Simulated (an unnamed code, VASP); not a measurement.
**Cross-check of PbO2 (Plattnerite) between VASP and the unnamed code**

Wanted: the spread between two codes on one cell, functional and k mesh.

Calculated with the unnamed code; plane waves, with VASP 6.6.1 beside it; single point at PBEsol.

## Step 1: Set-up

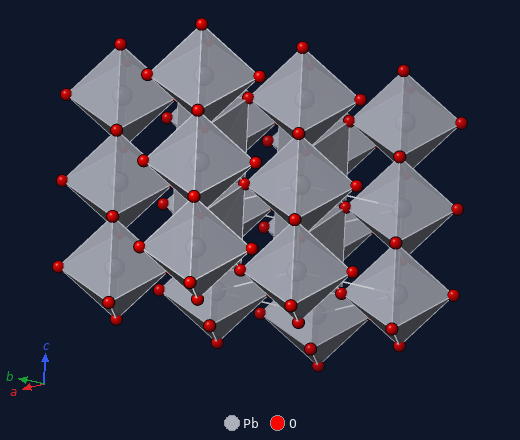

The cell as given, from a free direction (lead light grey, oxygen red). 1×2×2 cells are drawn. Some periodic images of atoms are drawn too.

Structure file:

```xyz
6
Lattice="4.9577 0.0000 0.0000 0.0000 4.9577 0.0000 0.0000 0.0000 3.3879" Properties=species:S:1:pos:R:3 pbc="T T T"
Pb    0.0000    0.0000    0.0000
Pb    2.4788    2.4788    1.6940
O     1.5230    1.5230    0.0000
O     3.4347    3.4347    0.0000
O     0.9558    4.0019    1.6940
O     4.0019    0.9558    1.6940
```

## Step 2: VASP: single point, PBEsol

A single point gives forces, pressure and levels at one fixed geometry, so differences don't come from the geometry; what else differs is listed under the comparison.

Lines of VASP's logs that name or quote its potential files are left out.

Input file run.py:

```python
import numpy as np
from ase.calculators.vasp import Vasp
from ase.io import read
from ase.dft.bandgap import bandgap

atoms = read('PbO2.cif')

calc = Vasp(
    xc='pbesol',
    pp='PBE',
    prec='Accurate',
    encut=520,
    ediff=1e-06,
    nelm=100,
    ismear=-1,
    sigma=0.05,
    lreal=False,
    algo='Normal',
    nbands=32,
    lorbit=11,
    lwave=False,
    lcharg=False,
    kpar=4,
    isif=2,
    pp_version='64',
    setups={'Pb': '_d', 'O': ''},
    kpts=(6, 6, 8),
    gamma=True,
    txt='vasp.out',
)
atoms.calc = calc

print("energy (eV):", round(atoms.get_potential_energy(), 6))
print("Fermi level (eV):", round(calc.get_fermi_level(), 4))
print("forces (eV/A):")
print(np.round(atoms.get_forces(), 4))
print("stress (GPa, Voigt, tension positive):", np.round(atoms.get_stress() * 160.21766, 3))
gap, p1, p2 = bandgap(calc, direct=False)
print("gap on the mesh (eV):", round(gap, 4))
```

Input file PbO2.cif:

```cif
data_PbO2
_cell_length_a 4.95770000
_cell_length_b 4.95770000
_cell_length_c 3.38790000
_cell_angle_alpha 90.00000000
_cell_angle_beta 90.00000000
_cell_angle_gamma 90.00000000
_space_group_name_H-M_alt 'P4_2/mnm'
_space_group_name_Hall '-P 4n 2n'
_space_group_IT_number 136
loop_
_space_group_symop_operation_xyz
'x,y,z'
'-x,-y,-z'
'-y+1/2,x+1/2,z+1/2'
'y+1/2,-x+1/2,-z+1/2'
'-x,-y,z'
'x,y,-z'
'y+1/2,-x+1/2,z+1/2'
'-y+1/2,x+1/2,-z+1/2'
'x+1/2,-y+1/2,-z+1/2'
'-x+1/2,y+1/2,z+1/2'
'-y,-x,-z'
'y,x,z'
'-x+1/2,y+1/2,-z+1/2'
'x+1/2,-y+1/2,z+1/2'
'y,x,-z'
'-y,-x,z'
loop_
_atom_site_label
_atom_site_type_symbol
_atom_site_symmetry_multiplicity
_atom_site_Wyckoff_symbol
_atom_site_fract_x
_atom_site_fract_y
_atom_site_fract_z
_atom_site_occupancy
Pb1 Pb 2 a 0.0000000000 0.0000000000 0.0000000000 1
O1 O 4 f 0.3072000000 0.3072000000 0.0000000000 1
```

The projector-augmented-wave data sets are Pb_d and O (PBE family, release 64).

Command:

```bash
> export ASE_VASP_COMMAND="mpirun -np 4 vasp_std"
> python run.py
```

Numbers of over 12 decimals in the logs are rounded to 6 here.

The log of the run:

```text
energy (eV): -34.034167
Fermi level (eV): 4.3579
forces (eV/A):
[[ 0.      0.     -0.    ]
 [ 0.      0.     -0.    ]
 [-0.0089 -0.0089  0.    ]
 [ 0.0089  0.0089 -0.    ]
 [ 0.0089 -0.0089 -0.    ]
 [-0.0089  0.0089 -0.    ]]
stress (GPa, Voigt, tension positive): [-3.218 -3.218 -4.238 -0.    -0.    -0.   ]
gap on the mesh (eV): 0.1065
```

ASE turned this into the INCAR:

```
ENCUT = 520.000000
SIGMA = 0.050000
EDIFF = 1.00e-06
ALGO = Normal
GGA = PS
PREC = Accurate
ISIF = 2
ISMEAR = -1
KPAR = 4
LORBIT = 11
NBANDS = 32
NELM = 100
LCHARG = .FALSE.
LWAVE = .FALSE.
LREAL = .FALSE.
```

ASE turned this into the KPOINTS:

```
KPOINTS created by Atomic Simulation Environment
0
Gamma
6 6 8
0 0 0
```

OUTCAR, selected parts (step 2):

```text
ion  position               nearest neighbor table
   1  0.000  0.000  0.000-   3 2.15   4 2.15   5 2.17   6 2.17   5 2.17   6 2.17   2 3.89   2 3.89
                             2 3.89   2 3.89   2 3.89   2 3.89   2 3.89   2 3.89
   2  0.500  0.500  0.500-   5 2.15   6 2.15   3 2.17   4 2.17   3 2.17   4 2.17   1 3.89   1 3.89
                             1 3.89   1 3.89   1 3.89   1 3.89   1 3.89   1 3.89
   3  0.307  0.307  0.000-   1 2.15   2 2.17   2 2.17
   4  0.693  0.693  0.000-   1 2.15   2 2.17   2 2.17
   5  0.193  0.807  0.500-   2 2.15   1 2.17   1 2.17
   6  0.807  0.193  0.500-   2 2.15   1 2.17   1 2.17

  LATTYP: Found a simple tetragonal cell.
 ALAT       =     4.9577000000
 C/A-ratio  =     0.6833612361

 Subroutine GETGRP returns: Found 16 space group operations
 (whereof  8 operations were pure point group operations)

The static configuration has the point symmetry D_2h.
 The point group associated with its full space group is D_4h.

 Found     50 irreducible k-points:

   k-points           NKPTS =     50   k-points in BZ     NKDIM =     50   number of bands    NBANDS=     32

   dimension x,y,z NGX =    40 NGY =   40 NGZ =   28
   dimension x,y,z NGXF=    80 NGYF=   80 NGZF=   56

   ENCUT  =  520.0 eV  38.22 Ry    6.18 a.u.   9.22  9.22  6.30*2*pi/ulx,y,z

   NELECT =      52.0000    total number of electrons

 k-points in reciprocal lattice and weights: KPOINTS created by Atomic Simulation Env
   0.00000000  0.00000000  0.00000000       0.003
   0.16666667  0.00000000  0.00000000       0.014
   0.33333333  0.00000000  0.00000000       0.014
   0.50000000  0.00000000  0.00000000       0.007
   0.16666667  0.16666667  0.00000000       0.014
   0.33333333  0.16666667  0.00000000       0.028
   0.50000000  0.16666667  0.00000000       0.014
   0.33333333  0.33333333  0.00000000       0.014
   0.50000000  0.33333333  0.00000000       0.014
[...]
0.50000000  0.33333333  0.50000000       0.014
   0.50000000  0.50000000  0.50000000       0.003

 average (electrostatic) potential at core
       1 -90.9039       2 -90.9039       3 -69.4354       4 -69.4354       5 -69.4354
       6 -69.4354

 E-fermi :   4.3579

 k-point     1 :       0.0000    0.0000    0.0000
  band No.  band energies     occupation
    ...
     23       3.6690      2.00000
     24       3.6727      2.00000
     25       3.6897      2.00000
     26       3.6897      2.00000
     27       4.3806      0.77650
     28       8.6453      0.00000
     29      10.0973      0.00000
     30      10.0973      0.00000
     31      13.8333      0.00000
     32      14.2042      0.00000

 k-point     2 :       0.1667    0.0000    0.0000
  band No.  band energies     occupation
    ...
     23       3.6699      2.00000
     24       3.6815      2.00000
     25       3.7023      2.00000
     26       4.2495      1.79457
     27       4.4019      0.58628
     28       8.4269      0.00000
     29      10.2057      0.00000
     30      10.2617      0.00000
     31      13.8986      0.00000
     32      14.4697      0.00000

 k-point     3 :       0.3333    0.0000    0.0000
  band No.  band energies     occupation
    ...
     22       3.3237      2.00000
     23       3.6435      2.00000
     24       3.6617      2.00000
     25       3.7885      1.99998
     26       4.0465      1.99606
     27       5.5879      0.00000
     28       7.8023      0.00000
     29      10.4977      0.00000
     30      10.5865      0.00000
     31      13.9742      0.00000
    ...

  Total        1.6724816      1.6724816      2.2025212      0.0000000      0.0000000      0.0000000
  in kB       32.1796167     32.1796167     42.3779178      0.0000000      0.0000000      0.0000000
  external PRESSURE =      35.5790504 kB  Pullay stress =       0.0000000 kB

  energy-cutoff  :      520.00
  volume of cell :       83.27
      direct lattice vectors                 reciprocal lattice vectors
     4.957700000  0.000000000  0.000000000     0.201706436  0.000000000  0.000000000
     0.000000000  4.957700000  0.000000000     0.000000000  0.201706436  0.000000000
     0.000000000  0.000000000  3.387900000     0.000000000  0.000000000  0.295168098

 POSITION                                       TOTAL-FORCE (eV/Angst)
 -----------------------------------------------------------------------------------
      0.00000      0.00000      0.00000         0.000000      0.000000     -0.000000
      2.47885      2.47885      1.69395         0.000000      0.000000     -0.000000
      1.52301      1.52301      0.00000        -0.008927     -0.008927      0.000000
      3.43469      3.43469      0.00000         0.008927      0.008927     -0.000000
      0.95584      4.00186      1.69395         0.008927     -0.008927     -0.000000
      4.00186      0.95584      1.69395        -0.008927      0.008927     -0.000000
 -----------------------------------------------------------------------------------
    total drift:                                0.000000     -0.000000     -0.000000

  FREE ENERGIE OF THE ION-ELECTRON SYSTEM (eV)
  ---------------------------------------------------
  free  energy   TOTEN  =       -34.0358084116 eV

  energy  without entropy=      -34.0325257940  energy(sigma->0) =      -34.03416710

 total charge
# of ion       s       p       d       tot
------------------------------------------
    1        1.029   0.808  10.044  11.881
    2        1.029   0.808  10.044  11.881
    3        1.574   3.384   0.000   4.959
    4        1.574   3.384   0.000   4.959
    5        1.574   3.384   0.000   4.959
    6        1.574   3.384   0.000   4.959
--------------------------------------------------
tot          8.356  15.153  20.087  43.597

[... 3 further parts left out ...]
```

## Step 3: unnamed code: single point, PBEsol

The unnamed code runs on its default PAW (the set named soft_2) files.

The same cell, functional, mesh and smearing now go to the unnamed code, which takes its cutoff from its data sets.

Input file input.yaml:

```yaml
crystal:
  lattice:
    - [4.9577, 0.0, 0.0]
    - [0.0, 4.9577, 0.0]
    - [0.0, 0.0, 3.3879]
  atoms:
    - { symbol: Pb, position: [0.0, 0.0, 0.0] }
    - { symbol: Pb, position: [0.5, 0.5, 0.5] }
    - { symbol: O, position: [0.3072, 0.3072, 0.0] }
    - { symbol: O, position: [0.6928, 0.6928, 0.0] }
    - { symbol: O, position: [0.1928, 0.8072, 0.5] }
    - { symbol: O, position: [0.8072, 0.1928, 0.5] }
hamiltonian:
  xc: pbesol
  pseudopotentials: { kind: paw }
kpoints:
  mp_grid: { grid: [6, 6, 8] }
scf:
  occupations: { method: fermi_dirac, width: 0.05 }
  n_extra_bands: 5
output:
  forces: true
  stress: true
  eigenvalues: true
```

Command:

```bash
> dft run input.yaml --threads 4 --pin off --max-ram 9216MiB --backend cpu --events-out ev --progress --plain --runs-dir out
```

The log of the run:

```text
scf.n_extra_bands = 5 over 26 filled bands (N_el = 52.0): the run solves 31 bands
Engine: dft, aarch64-unknown-linux-gnu
Pseudopotentials: kind: paw
Pseudopotential: Pb, paw, valence charge 14, recommended cutoff 420 eV (normal), Pb.paw
Pseudopotential: O, paw, valence charge 6, recommended cutoff 420 eV (normal), O.paw
Functional definition: PBEsol
  exchange = pbesol_x
  correlation = pbesol_c
Crystal: 6 atoms, lattice volume = 83.270 Å³
Basis set: ecut = 420 eV, 1623 PW (Γ), exchange–correlation on 72×72×48 points (8 copies of the dense FFT grid, shifted against one another)
Bands: 31, of which v1, the nominal top of the filled ones, is band 26 counted from 1 (25 counted from 0)
Symmetry: 16 space group operations
Space group: P42/mnm (ITA 136), of the structure as read, at distance tolerance 4.4e-5 Å
k-points: 50 of 288
Non-local potential: Pb, projectors of the file, l = 0: 2, l = 1: 2, l = 2: 2, l = 3: 2
Non-local potential: O, projectors of the file, l = 0: 2, l = 1: 2, l = 2: 1
PAW form: soft (Blöchl's): semilocal exchange-correlation on the pseudo side does not see the compensation charge
PAW frozen core: Pb, regenerated for the run's functional, and the local potential with it (the file was generated under x = pbe(κ = 0.804, μ = 0.219515), c = pbe(β = 0.066725))
PAW frozen core: O, regenerated for the run's functional, and the local potential with it (the file was generated under x = pbe(κ = 0.804, μ = 0.219515), c = pbe(β = 0.066725))
PAW one-centre angular grid: Pb, 590 points (default); XC on 64 Gauss nodes
PAW one-centre angular grid: O, 110 points (default); XC on 64 Gauss nodes
Initial density: superposition of atomic densities (neutral atoms: chi_scale 0, normalization atom), corrected by the library's trained network
Initial wavefunctions: pseudopotential atomic-orbital guess
Functional: x = pbesol(κ = 0.804, μ = 0.123457), c = pbesol(β = 0.046)
SCF iter   1: F=—  HF=-25748.311715 eV  |F-HF|=—  |Δ(HF+E_count)|=         —  Δρ=1.72e-2  dr2=2.11e-1  ethr=1.77e-3  ⟨swp⟩=6.8  Hψ=7422  notcnv=0
preconditioner: auto → Kerker (q_TF=auto, 2.522 Å⁻¹)  [metal: Δε(μ)=0.105 eV  Ē_g=15.664 eV  σ=0.050 eV  W_gap=0.46  n_scr=18 (ndim 8)  ℏωp=29.3 eV  f_vac=0.054  D(μ)=0.39/eV (n_scr^D=0)]
SCF iter   2: F=—  HF=-25748.255730 eV  |F-HF|=—  |Δ(HF+E_count)|=   5.60e-2  Δρ=3.04e-3  dr2=6.72e-3  ethr=4.05e-4  ⟨swp⟩=2.6  Hψ=2673  notcnv=0  defer=43
SCF iter   3: F=—  HF=-25748.255081 eV  |F-HF|=—  |Δ(HF+E_count)|=   6.48e-4  Δρ=1.69e-3  dr2=2.30e-3  ethr=1.29e-5  ⟨swp⟩=2.3  Hψ=2353  notcnv=0  defer=43
SCF iter   4: F=—  HF=-25748.255428 eV  |F-HF|=—  |Δ(HF+E_count)|=   3.46e-4  Δρ=4.59e-4  dr2=2.13e-4  ethr=4.43e-6  ⟨swp⟩=2.4  Hψ=2832  notcnv=0  defer=43
SCF iter   5: F=—  HF=-25748.255553 eV  |F-HF|=—  |Δ(HF+E_count)|=   1.26e-4  Δρ=1.44e-4  dr2=2.12e-5  ethr=4.10e-7  ⟨swp⟩=2.4  Hψ=2394  notcnv=0  defer=43
SCF iter   6: F=—  HF=-25748.255477 eV  |F-HF|=—  |Δ(HF+E_count)|=   7.60e-5  Δρ=5.19e-5  dr2=2.67e-6  ethr=4.08e-8  ⟨swp⟩=2.4  Hψ=2872  notcnv=0  defer=43
SCF iter   7: F=—  HF=-25748.255477 eV  |F-HF|=—  |Δ(HF+E_count)|=   1.76e-7  Δρ=1.54e-5  dr2=2.34e-7  ethr=5.13e-9  ⟨swp⟩=3.0  Hψ=3061  notcnv=0  defer=43
SCF iter   8: F=-25748.255477 eV  HF=-25748.255477 eV  |F-HF|=8.29e-9  |Δ(HF+E_count)|=   1.05e-7  Δρ=4.03e-6  dr2=1.13e-8  ethr=1.92e-10  ⟨swp⟩=11.2  Hψ=7985  notcnv=0
SCF 1 converged in 8 iterations: F = -25748.255477 eV  dr2 = 1.13e-8
  greatest PAW one-centre occupation: 0.988 electrons in one spin orbital (limit 2), on the Pb atom at site 1 (counted from 0), in its partial waves of l = 2
SCF converged after 8 iterations
Free energy (F): -25748.255477 eV
Harris-Foulkes:  -25748.255477 eV  (|F-HF|=8.29e-9)
Internal energy: -25748.252376 eV  (E = F + TS)
E sigma→0 (E₀):  -25748.253926 eV
Entropy (-TS):   -0.003102 eV (-0.517 meV/atom)
Fermi energy:    8.133511 eV
--- Per-component energies (eV) ---
  E_band       = -78.370084
  E_kinetic    = 1281.309412
  E_local      = -3394.467779  (includes V_loc(G=0)·N_el)
  E_nonlocal   = 909.420362
  E_hartree    = 1302.957499
  E_xc         = -719.506544
  E_vxc        = -628.179385  (∫ρ·V_xc dr)
  E_paw        = -21145.483561  (= ΣΔE_a)
  E_vpaw       = -852.376024  (= ΣTr[D̂ρ^β])
  E_aug_tail   = 0.009598  (compensation charges beyond the density's cutoff)
  E_ewald      = -3982.756747
  E_core_change = 0.265385  (= ΣΔE_core)
  E_smearing   = -0.003102  (= −TS)
  E_closure    = 0.000000  (closes the sum)
  Σ components = -25748.255477   (vs F -25748.255477, Δ=0.00e0)
--- Forces (eV/Å), atoms counted from 1 ---
  atom   1  Pb     0.00000000    -0.00000000     0.00000000
  atom   2  Pb     0.00000000     0.00000000     0.00000000
  atom   3  O     -0.00332574    -0.00332574     0.00000000
  atom   4  O      0.00332574     0.00332574     0.00000000
  atom   5  O      0.00332574    -0.00332574     0.00000000
  atom   6  O     -0.00332574     0.00332574     0.00000000
  max |Σ_I F_I| component: 0.00e0 eV/Å
--- Stress (GPa, compression-positive) ---
        3.019288       0.000000       0.000000
        0.000000       3.019288       0.000000
        0.000000       0.000000       3.854519
  P = ⅓ Tr σ = 3.2977 GPa (32.977 kbar)
--- Band table (eV; the first three rows and the last of 50) ---
  k-point 0: bands = [... 22 lower, 7.4459, 7.4689, 7.4791, 7.4791, 8.1484, 12.4468, 13.8935, 13.8935, ... 1 higher]
  k-point 1: bands = [... 22 lower, 6.9133, 7.5436, 7.5436, 8.0422, 8.4164, 12.5699, 14.4680, 14.4680, ... 1 higher]
  k-point 2: bands = [... 22 lower, 6.2812, 7.4910, 7.4910, 7.7508, 9.8945, 12.6998, 15.7280, 15.7280, ... 1 higher]
  k-point 49: bands = [... 22 lower, 7.3736, 7.3736, 7.5239, 7.5239, 10.9823, 10.9823, 16.3514, 16.3514, ... 1 higher]
```

It took 2.3 s on 4 threads of Arm Neoverse V1, shared host; peak memory 0.43 GiB.

The column dr2 measures how far the density is from self-consistency, as an energy; F and HF (Harris–Foulkes) agree once it is small.

The run ends at a pressure of 3.30 GPa, with forces up to 0.0047 eV/Å.

## Step 4: Side by side

Known differences besides the PAW data sets themselves: the cutoff is 420 eV in the unnamed code and 520 eV in VASP; the unnamed code makes its cores anew for this functional, VASP keeps those of its PBE data sets; VASP leaves aspherical gradient terms in its spheres out (LASPH is not set), the unnamed code keeps them. Total energies have different zeros and are not compared.

Compared:

```
              quantity  unnamed  VASP  difference
        pressure (GPa)    3.30   3.56       -0.26
gap on the k mesh (eV)   0.106  0.106       0.000
```

At this near-relaxed geometry the largest component of a force difference is 6 meV/Å. The unnamed code's pressure holds a Pulay correction of 0.62 GPa; VASP's holds none.

## Step 5: Results

| Quantity | Value |
| --- | --- |
| difference in gap on the k mesh (single point, PBEsol) | -3.9e-4 eV |

**Reading.** The difference in gap on the k mesh is -3.9e-4 eV (single point, PBEsol), within the 0.08 eV picked in this series as the mark of a large difference. 1 further run on this material is not shown. How closely two codes agree says nothing of how well the functional describes the real material.

[Lines on the potential files, build, host, timing and source positions are cut from VASP's logs without a mark.]

[Logs are printed without paths, hosts, clocks, repeated set-up lines and the standing remarks that a program may print on its own settings, such as how far it seeks lower states.]

[Hosts, paths, dates, database ids (printed as entryN), source tags and the programs' standing remarks are cut or masked in the printed files.]
